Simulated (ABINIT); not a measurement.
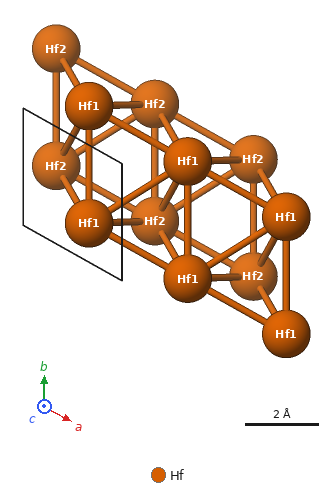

*The structure as given in the input (ball-and-stick view of the cell of the calculation, repeated 3 × 2 × 1, along the c axis; atoms are numbered from 1 in the order of the input). An atom can appear more than once, as a periodic image.*

Near neighbours in the periodic cell (some may lie outside the picture): Hf has 12 Hf at 3.07 to 3.25 Å.

**Phonon calculation of Hf (part 1 of 2)**

Hf (2 atoms in the cell), computed with Kohn-Sham DFT of a periodic cell, PBEsol, PseudoDojo NC SR PBEsol v0.4.1 standard, no spin polarisation (ABINIT 10.8.3).

The structure derives from an entry of the Crystallography Open Database.

Input file:
```
# Datasets
ndtset 2

# Pseudopotentials
pp_dirpath "./"
pseudos "Hf.upf"

# Structure
acell 3*1.0 Angstrom
rprim
     3.1404780000    -0.0123510000     0.0451260000
    -1.5809350000     2.8416450000    -0.0269590000
     0.0713980000    -0.0080320000     5.0277240000
ntypat 1
znucl 72
natom 2
typat 1 1
chkprim 0
chksymtnons 0
tolsym 1.0e-6
xred
            2/3            1/3            3/4
            1/3            2/3            1/4

# Plane-wave basis
ecut 29.0

# k points
ngkpt 4 4 4
nshiftk 1
shiftk 0.0 0.0 0.0

# Exchange and correlation
ixc -116133

# Bands and occupations
nband 20
occopt 6
tsmear 0.2 eV

# SCF cycle
nstep 80
nnsclo 2

# Output
prteig 0
prtebands 0
prtwf 0
prtden 0
prtpot 0

# Dataset 1: ground state
kptopt1 1
tolvrs1 1.0e-15
prtwf1 1
tolwfr1 1.0e-14
nbdbuf1 4
nline1 6

# Dataset 2: response at q = 0 to atomic displacements
rfphon2 1
rfatpol2 1 2
rfdir2 1 1 1
getwfk2 1
kptopt2 2
nqpt2 1
qpt2 0.0 0.0 0.0
tolvrs2 1.0e-11
```

File mrgddb.in:
```
merged_DDB
Hf
2
runo_DS1_DDB
runo_DS2_DDB
```

File anaddb.abi:
```
ddb_filepath "merged_DDB"
output_file "anaddb.abo"
outdata_prefix "ana"
asr 2
chneut 0
dipdip 0
dieflag 0
enunit 0
eivec 1
nph1l 1
qph1l 0.0 0.0 0.0 1.0
```

Hardware: 4 threads of Arm Neoverse V2, 112 GiB of memory available, shared host.

Launch command:
```bash
mpirun --bind-to none -np 4 abinit run.abi > log 2>&1
mrgddb < mrgddb.in > mrgddb.log 2>&1
anaddb anaddb.abi > anaddb.log 2>&1
```

What the program printed:
```
.Version 10.8.3 of ABINIT
 DATASET    1 : space group P-1 (#  2); Bravais aP (primitive triclinic)
================================================================================
 Values of the parameters that define the memory need for DATASET  1.
     intxc =       0    ionmov =       0      iscf =       7    lmnmax =       8
     lnmax =       8     mgfft =      48  mpssoang =       4    mqgrid =    3001
     natom =       2  nloc_mem =       1    nspden =       1   nspinor =       1
    nsppol =       1      nsym =       2    n1xccc =    2501    ntypat =       1
    occopt =       6   xclevel =       2
       mpw =        2270          nfft =       43200          nkpt =          36
================================================================================
================================================================================

 DATASET    2 : space group P-1 (#  2); Bravais aP (primitive triclinic)
================================================================================
 Values of the parameters that define the memory need for DATASET  2 (RF).
     intxc =       0      iscf =       7    lmnmax =       8     lnmax =       8
     mgfft =      48  mpssoang =       4    mqgrid =    3001     natom =       2
  nloc_mem =       1    nspden =       1   nspinor =       1    nsppol =       1
      nsym =       2    n1xccc =    2501    ntypat =       1    occopt =       6
   xclevel =       2
      nfft =       43200          nkpt =          36
================================================================================
================================================================================

--------------------------------------------------------------------------------
------------- Echo of variables that govern the present computation ------------
--------------------------------------------------------------------------------
 -outvars: echo values of preprocessed input variables --------
            acell      1.8897261259E+00  1.8897261259E+00  1.8897261259E+00 Bohr
              amu      1.78490000E+02
          chkprim           0
      chksymtnons           0
             ecut      2.90000000E+01 Hartree
           getwfk1          0
           getwfk2          1
              ixc     -116133
           jdtset        1    2
           kptopt1          1
           kptopt2          2
         kptrlatt        4    0    0      0    4    0      0    0    4
          kptrlen      2.37412074E+01
            natom           2
            nband          20
           nbdbuf1          4
           nbdbuf2          2
           ndtset           2
            ngfft          30      30      48
             nkpt          36
            nline1          6
            nline2          4
           nnsclo           2
             nqpt1          0
             nqpt2          1
            nstep          80
             nsym           2
           ntypat           1
           occopt           6
        optdriver1          0
        optdriver2          1
           prtden           0
        prtebands           0
           prteig           0
            prtwf1          1
            prtwf2          0
           rfphon1          0
           rfphon2          1
            rprim      3.1404780000E+00 -1.2351000000E-02  4.5126000000E-02
                      -1.5809350000E+00  2.8416450000E+00 -2.6959000000E-02
                       7.1398000000E-02 -8.0320000000E-03  5.0277240000E+00
          spgroup           2
           tolsym      1.00000000E-06
           tolvrs1     1.00000000E-15
           tolvrs2     1.00000000E-11
           tolwfr1     1.00000000E-14
           tolwfr2     0.00000000E+00
           tsmear      7.34986444E-03 Hartree
            typat      1  1
           xangst      1.6202221667E+00  9.3295700000E-01  3.7918906667E+00
                       1.0718833333E-02  1.8883050000E+00  1.2540003333E+00
            xcart      3.0617761581E+00  1.7630332172E+00  7.1656348594E+00
                       2.0255659389E-02  3.5683792922E+00  2.3697171918E+00
             xred      6.6666666667E-01  3.3333333333E-01  7.5000000000E-01
                       3.3333333333E-01  6.6666666667E-01  2.5000000000E-01
            znucl       72.00000

================================================================================

 chkinp: Checking input parameters for consistency, jdtset=   1.

 chkinp: Checking input parameters for consistency, jdtset=   2.

================================================================================
== DATASET  1 ==================================================================

--- !DatasetInfo
iteration_state: {dtset: 1, }
dimensions: {natom: 2, nkpt: 36, mband: 20, nsppol: 1, nspinor: 1, nspden: 1, mpw: 2270, }
cutoff_energies: {ecut:  29.0, pawecutdg:  -1.0, }
electrons: {nelect:   2.40000000E+01, charge:   0.00000000E+00, occopt:   6.00000000E+00, tsmear:   7.34986444E-03, }
meta: {optdriver: 0, ionmov: 0, optcell: 0, iscf: 7, paral_kgb: 0, }
...

 Real(R)+Recip(G) space primitive vectors, cartesian coordinates (Bohr,Bohr^-1):
 R(1)=  5.9346433 -0.0233400  0.0852758  G(1)=  0.1689039  0.0939475 -0.0022485
 R(2)= -2.9875342  5.3699308 -0.0509451  G(2)=  0.0007299  0.1866309  0.0002878
 R(3)=  0.1349227 -0.0151783  9.5010214  G(3)= -0.0015121  0.0001575  0.1052736
 Unit cell volume ucvol=  3.0205963E+02 bohr^3
 Angles (23,13,12)=  9.09504803E+01  8.83628251E+01  1.19317891E+02 degrees

 getcut: wavevector=  0.0000  0.0000  0.0000  ngfft=  30  30  48
         ecut(hartree)=     29.000   => boxcut(ratio)=   2.01413

--- Pseudopotential description ------------------------------------------------
- pspini: atom type   1  psp file is ./Hf.upf
  72.00000  12.00000  180301                  znucl, zion, pspdat
12 -116133 3 -1 1656                          pspcod,pspxc,lmax,lloc,mmax
     nproj     2     2     2     2

   1.05555876E+03                                ecore*ucvol(ha*bohr**3)
--------------------------------------------------------------------------------

================================================================================

--- !BeginCycle
iteration_state: {dtset: 1, }
solver: {iscf: 7, nstep: 80, nline: 6, wfoptalg: 0, }
tolerances: {tolwfr: 1.00E-14, tolvrs: 1.00E-15, }
...

     iter   Etot(hartree)      deltaE(h)  residm     vres2
 ETOT  1  -112.71409553306    -1.127E+02 4.855E-02 2.071E+01
 ETOT  2  -112.76138597584    -4.729E-02 4.337E-06 7.692E-01
 ETOT  3  -112.76160365418    -2.177E-04 8.548E-10 4.171E-03
 ETOT  4  -112.76160418973    -5.355E-07 2.994E-12 6.712E-04
 ETOT  5  -112.76160426825    -7.852E-08 3.705E-14 2.434E-05
 ETOT  6  -112.76160427117    -2.919E-09 9.952E-15 6.315E-08
 ETOT  7  -112.76160427118    -1.124E-11 1.800E-15 2.369E-09
 ETOT  8  -112.76160427118    -8.953E-13 7.044E-15 2.021E-11
 ETOT  9  -112.76160427118     2.274E-13 6.258E-15 9.288E-13
 ETOT 10  -112.76160427118    -9.095E-13 6.144E-15 5.800E-14
 ETOT 11  -112.76160427118     3.837E-13 6.128E-15 5.370E-16

 At SCF step   11  max residual=  6.13E-15 < tolwfr=  1.00E-14 AND vres2   =  5.37E-16 < tolvrs=  1.00E-15 =>converged.

 Cartesian components of stress tensor (hartree/bohr^3)
  sigma(1 1)= -5.04709114E-05  sigma(3 2)= -7.11474128E-06
  sigma(2 2)=  1.88352141E-04  sigma(3 1)=  6.38908552E-05
  sigma(3 3)=  2.27589780E-04  sigma(2 1)= -2.07421824E-05

--- !ResultsGS
iteration_state: {dtset: 1, }
comment   : Summary of ground state results
lattice_vectors:
- [  5.9346433,  -0.0233400,   0.0852758, ]
- [ -2.9875342,   5.3699308,  -0.0509451, ]
- [  0.1349227,  -0.0151783,   9.5010214, ]
lattice_lengths: [   5.93530,    6.14525,    9.50199, ]
lattice_angles: [ 90.950,  88.363, 119.318, ] # degrees, (23, 13, 12)
lattice_volume:   3.0205963E+02
convergence: {deltae:  3.837E-13, res2:  5.370E-16, residm:  6.128E-15, diffor: null, }
etotal    :  -1.12761604E+02
entropy   :   0.00000000E+00
fermie    :   3.83390346E-01
cartesian_stress_tensor: # hartree/bohr^3
- [ -5.04709114E-05,  -2.07421824E-05,   6.38908552E-05, ]
- [ -2.07421824E-05,   1.88352141E-04,  -7.11474128E-06, ]
- [  6.38908552E-05,  -7.11474128E-06,   2.27589780E-04, ]
pressure_GPa:  -3.5842E+00
xred      :
- [  6.6667E-01,   3.3333E-01,   7.5000E-01, Hf]
- [  3.3333E-01,   6.6667E-01,   2.5000E-01, Hf]
cartesian_forces: # hartree/bohr
- [ -2.36870159E-04,  -9.83363627E-04,   2.31331458E-05, ]
- [  2.36870159E-04,   9.83363627E-04,  -2.31331458E-05, ]
force_length_stats: {min:   1.01175424E-03, max:   1.01175424E-03, mean:   1.01175424E-03, }
...

 Integrated electronic density in atomic spheres:
 ------------------------------------------------
 Atom  Sphere_radius  Integrated_density
    1        2.00000          8.40867941
    2        2.00000          8.40867941
================================================================================

 ----iterations are completed or convergence reached----

 Mean square residual over all n,k,spin=   70.852E-17; max=  61.281E-16
 reduced coordinates (array xred) for    2 atoms
       0.666666666667      0.333333333333      0.750000000000
       0.333333333333      0.666666666667      0.250000000000
 rms dE/dt=  2.7611E-03; max dE/dt=  4.5741E-03; dE/dt below (all hartree)
    1       0.001380815499      0.004574115449     -0.000202755129
    2      -0.001380815499     -0.004574115449      0.000202755129

 cartesian coordinates (angstrom) at end:
    1      1.62022216666667     0.93295700000000     3.79189066666667
    2      0.01071883333333     1.88830500000000     1.25400033333333

 cartesian forces (hartree/bohr) at end:
    1     -0.00023687015948    -0.00098336362671     0.00002313314583
    2      0.00023687015948     0.00098336362671    -0.00002313314583
 frms,max,avg= 5.8413658E-04 9.8336363E-04   0.000E+00  0.000E+00  0.000E+00 h/b

 cartesian forces (eV/Angstrom) at end:
    1     -0.01218035333224    -0.05056659080052     0.00118955418676
    2      0.01218035333224     0.05056659080052    -0.00118955418676
 frms,max,avg= 3.0037511E-02 5.0566591E-02   0.000E+00  0.000E+00  0.000E+00 e/A
 length scales=  1.889726125908  1.889726125908  1.889726125908 bohr
              =  1.000000000000  1.000000000000  1.000000000000 angstroms
 Fermi (or HOMO) energy (hartree) =   0.38339   Average Vxc (hartree)=  -0.43553
 Eigenvalues (hartree) for nkpt=  36  k points:
 kpt#   1, nband= 20, wtk=  0.01563, kpt=  0.0000  0.0000  0.0000 (reduced coord)
  -1.88919   -1.88645   -0.75553   -0.72789   -0.72556   -0.72298   -0.72272   -0.72048
   0.11422    0.25027    0.41232    0.41446    0.44026    0.44295    0.44702    0.47142
   0.47520    0.48436    0.57549    0.58531
      occupation numbers for kpt#   1
   2.00000    2.00000    2.00000    2.00000    2.00000    2.00000    2.00000    2.00000
   2.00000    2.00000   -0.00000   -0.00000    0.00000    0.00000    0.00000    0.00000
   0.00000    0.00000    0.00000    0.00000
 prteigrs : prtvol=0 or 1, do not print more k-points.
```
